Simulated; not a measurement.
# Angle-resolved view of bilayer T-NbTe2, part 4 of 4

Wanted: the bands by layer, the work function or ionisation potential, and valence spectra of bilayer T-NbTe2. The plain 1×1 cell leaves out the charge-density wave that the real sheet forms. Spin–orbit coupling is left out of the bands unless a step names it.

DFT, LDA, plane-wave PAW, default files, scalar-relativistic.

So far, work function, upper face (eV): step 3 (relaxation) 4.93; step 4 (bands by layer) 4.93.

### 5. A slab without images along the normal

Cutting the Coulomb interaction along the normal removes the images by another route.

Input file input.yaml:

```yaml
crystal:
  lattice:
    - [3.7204640794, 3.0e-10, 0.0]
    - [-1.86023204, 3.2220164065, 0.0]
    - [0.0, 0.0, 25.7848436703]
  atoms:
    - { symbol: Te, position: [0.3333333333, 0.6666666667, 0.6882023776] }
    - { symbol: Nb, position: [0.0, 0.0, 0.6192983146] }
    - { symbol: Te, position: [0.6666666667, 0.3333333333, 0.5518323159] }
    - { symbol: Te, position: [0.3333333333, 0.6666666667, 0.4481676841] }
    - { symbol: Nb, position: [0.0, 0.0, 0.3807016854] }
    - { symbol: Te, position: [0.6666666667, 0.3333333333, 0.3117976224] }
  periodic: [true, true, false]
kpoints:
  mp_grid: { grid: [12, 12, 1] }
scf:
  occupations: { method: fermi_dirac, width: 0.05 }
  n_extra_bands: 10
hamiltonian:
  xc: lda
  pseudopotentials: { kind: paw }
output:
  forces: true
  write_potential: true
  volumetric_format: []
  dos:
    projected: true
    de: 0.05
    e_range: [-30, 12]
    method: { smearing: { sigma: 0.15, scheme: gaussian } }
```

Launch:

```sh
dft run input.yaml --threads 4 --pin off --max-ram 12288MiB --backend cpu --events-out ev --progress --plain --runs-dir out
```

Numbers of over 12 decimals in the logs are rounded to 6 here.

What it wrote:

```text
Warning: crystal.periodic: the lattice vector that does not repeat stood 0.000° off the slab's normal, 25.785 Å along it as the deck builds it. The run solves the slab on a vector along the normal, 43.211 Å long, with every atom where it was (on the deck's vector they left 16.08 Å outside them, and the widest stretch free of ions among them is 2.67 Å). A fractional position that the run reports is one of the run's ce [...]
crystal.periodic: the lattice vector that does not repeat stood 0.000° off the slab's normal, 25.785 Å along it as the deck builds it. The run solves the slab on a vector along the normal, 43.211 Å long, with every atom where it was (on the deck's vector they left 16.08 Å outside them, and the widest stretch free of ions among them is 2.67 Å). A fractional position that the run reports is one of the run's cell, which [...]
[...]
Crystal: 6 atoms, lattice volume = 517.988 Å³
Basis set: ecut = 420 eV, 10153 PW (Γ)
Bands: 55, of which v1, the nominal top of the filled ones, is band 45 counted from 1 (44 counted from 0)
Symmetry: 12 space group operations
[...]
k-points: 19 of 144
[...]
SCF iter   1: F=—  HF=-36196.282508 eV  |F-HF|=—  |Δ(HF+E_count)|=         —  Δρ=3.24e-3  dr2=5.30e-2  ethr=1.77e-3  ⟨swp⟩=14.6  Hψ=6464  notcnv=0  defer=19
[...]
SCF iter   7: F=-36196.274301 eV  HF=-36196.274301 eV  |F-HF|=2.05e-8  |Δ(HF+E_count)|=   5.98e-7  Δρ=1.95e-6  dr2=2.53e-8  ethr=1.11e-10  ⟨swp⟩=28.6  Hψ=10997  notcnv=0
SCF 1 converged in 7 iterations: F = -36196.274301 eV  dr2 = 2.53e-8
[...]
SCF converged after 7 iterations
Free energy (F): -36196.274301 eV
[...]
Internal energy: -36196.234416 eV  (E = F + TS)
E sigma→0 (E₀):  -36196.254359 eV
Entropy (-TS):   -0.039885 eV (-6.647 meV/atom)
Fermi energy:    -4.926004 eV
[...]
--- Forces (eV/Å), atoms counted from 1 ---
  atom   1  Te     0.00000000     0.00000000     0.13851727
  atom   2  Nb     0.00000000     0.00000000     0.10533304
  atom   3  Te    -0.00000000     0.00000000     0.03930724
  atom   4  Te    -0.00000000    -0.00000000    -0.03930724
  atom   5  Nb    -0.00000000    -0.00000000    -0.10533304
  atom   6  Te    -0.00000000    -0.00000000    -0.13851727
  max |Σ_I F_I| component: 6.94e-18 eV/Å
--- Band table (eV; the first three rows and the last of 19) ---
  k-point 0: bands = [... 41 lower, -5.0092, -5.0092, -4.9900, -4.9900, -4.3938, -4.3938, -4.0494, -4.0494, ... 6 higher]
  k-point 1: bands = [... 41 lower, -5.4465, -5.3630, -5.2432, -5.0631, -4.6669, -4.0915, -4.0715, -3.8177, ... 6 higher]
  k-point 2: bands = [... 41 lower, -5.8121, -5.6778, -5.6225, -5.1931, -4.8522, -4.0340, -3.8050, -3.5129, ... 6 higher]
  k-point 18: bands = [... 41 lower, -7.4763, -7.3748, -7.3748, -4.0672, -4.0672, -3.9851, -3.9727, -3.5343, ... 6 higher]
  the weakly bound empty levels are not read free of the cell's end (no_gap_told)
```

The job ended after 5.9 s (4 threads of Intel Xeon 6975P-C (Granite Rapids), shared host; peak memory 1.3 GiB; 22 s of CPU time).

Numbers from this step:

| Quantity | Value |
| --- | --- |
| energy at zero smearing | -36196.2544 eV |
| Fermi energy | -4.926 eV |

The planar mean, electrostatic potential oscillates, so the rows of the table below give means over windows of 5 Å about each position, cut where the curve ends. Its maxima inside the range that stand out by 2 % of the span (Å: eV): 8.1: 0.680, 11.5: 0.440, 13.0: 1.91, 14.3: 0.445, 17.7: 0.675. Its minima: 7.5: -2.38, 9.8: -13.8, 12.1: -2.71, 13.7: -2.71, 16.0: -13.8, 18.3: -2.38.

From the Fermi level. Table of planar mean, electrostatic potential by z; means over each step:

```
z (Å)  planar mean, electrostatic potential (eV)
    0                                       4.93
    5                                       4.11
   10                                      -4.63
   15                                      -4.36
   20                                       3.25
   25                                       4.93
   30                                       4.93
   35                                       4.93
   40                                       4.93
```

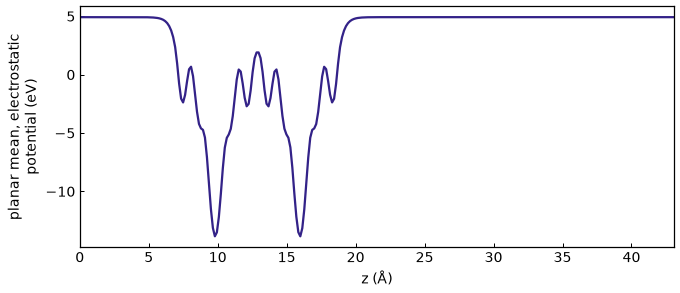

Planar mean, electrostatic potential against z.

Side by side:

```
                      quantity  this run  base run  difference
work function, upper face (eV)     4.926    4.9259      1.0e-4
work function, lower face (eV)     4.926    4.9259      1.0e-4
```

The work function move by 0.00 eV at most against the base run, so this change doesn't matter for them.

### 6. Outcome

```
work function : 4.93 eV
```

In words: The Fermi level of bilayer T-NbTe2 lies 4.93 eV below the vacuum. At 21.2 eV the valence spectrum has its highest listed peaks within 10.8 eV at 0.2 eV (Nb 4d), 0.8 eV (Nb 4d), 1.6 eV (Nb 4d), 2.5 eV (Nb 4d) and 2.8 eV (Nb 4d). At 1486.7 eV the valence spectrum has its highest listed peaks within 13 eV at 0.2 eV (Nb 4d), 1.6 eV (Te 5p), 2.9 eV (Te 5p), 4.0 eV (Te 5p) and 11.1 eV (Te 5s). The shell named is the one with most of the intensity, cross sections included, not always the one with most states there. In the main run, from 1486.7 eV towards hard X-rays the Te 5s share grows by 23 points, as its cross section falls more slowly with photon energy than those of the shells it gains on. With Coulomb interaction cut along the normal, the work function stays within 0.02 eV. The structure comes from a computed Materials Project entry, not from a measurement. This material forms a charge-density wave below an ordering temperature, which the 1×1 cell can't hold. The in-plane lattice is the parent's, not this functional's own. Small or evenly spaced maxima in the DOS and spectra can be ripples of the k-mesh. Spin–orbit coupling is left out, which matters for the heavy atoms here.

[Logs are printed without paths, hosts, clocks, repeated set-up lines and the standing remarks that a program may print on its own settings, such as how far it seeks lower states.]

[Hosts, paths, dates, database ids (printed as entryN), source tags and the programs' standing remarks are cut or masked in the printed files.]

[Maps of the electrostatic potential energy from the program leave out the sawtooth potential of an applied field or a dipole correction, so their vacuum need not be flat; work functions include it.]
